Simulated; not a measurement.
```cif
data_structure
_symmetry_space_group_name_H-M 'P 1'
_symmetry_Int_Tables_number 1
_cell_length_a 3.5582
_cell_length_b 4.1488
_cell_length_c 3.7263
_cell_angle_alpha 90.000
_cell_angle_beta 90.000
_cell_angle_gamma 90.000
_cell_volume 55.01
loop_
_atom_site_label
_atom_site_type_symbol
_atom_site_fract_x
_atom_site_fract_y
_atom_site_fract_z
_atom_site_occupancy
Ti1 Ti 0.00000 0.50000 0.00000 1
Ti2 Ti 0.50000 0.00000 0.00000 1
Si1 Si 0.00000 0.00000 0.50000 1
Si2 Si 0.50000 0.50000 0.50000 1
```

Space group Cmmm; a structure from a database of computed crystals, not necessarily the ambient phase; computed pressure about 10 GPa in this cell.

Theory: Kohn-Sham DFT of a periodic cell, PBE, NC.

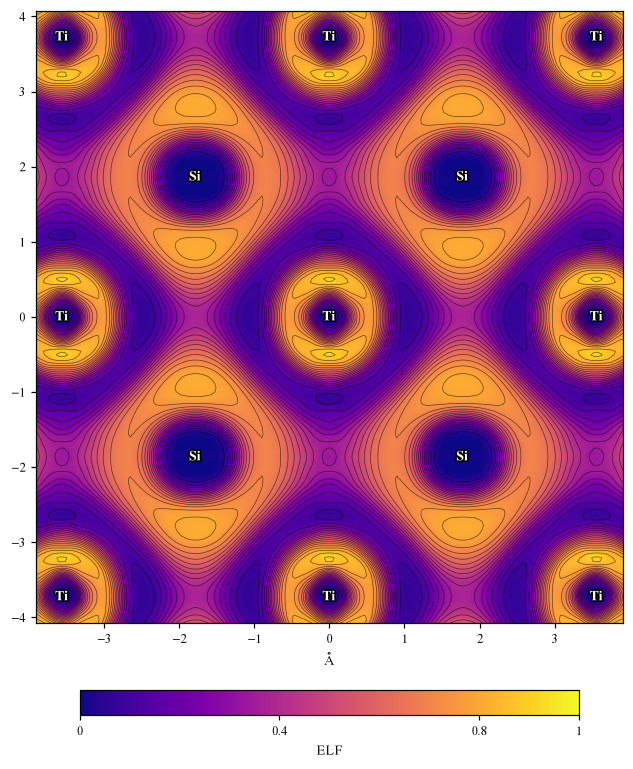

TiSi. Electron localisation function on the (010) plane of the conventional cell.

In a pseudopotential calculation such maps are meaningful between the atoms, not at the nuclei.

### What does the map show?

Atoms in the plane: Ti and Si.
Ti–Si (2.58 Å): the ELF peaks at about 0.75 in the valence shell of Si, 0.9 Å from its nucleus, and is about 0.35 at the midpoint.
The features right at Ti lie inside the core regions, where the map follows smoothed inner orbitals and isn't to be read closely.

Timing: the PBE single point behind this (2 atoms in its input) needed 7.8 s (wall time) on 2 threads of Arm Neoverse V1, with a peak memory of 0.38 GiB. Command: `dft run input.yaml --threads 2 --pin off --max-ram 5632MiB --backend cpu --events-out ev --progress --plain --runs-dir out`. The host was shared with other jobs. The program was a development build.
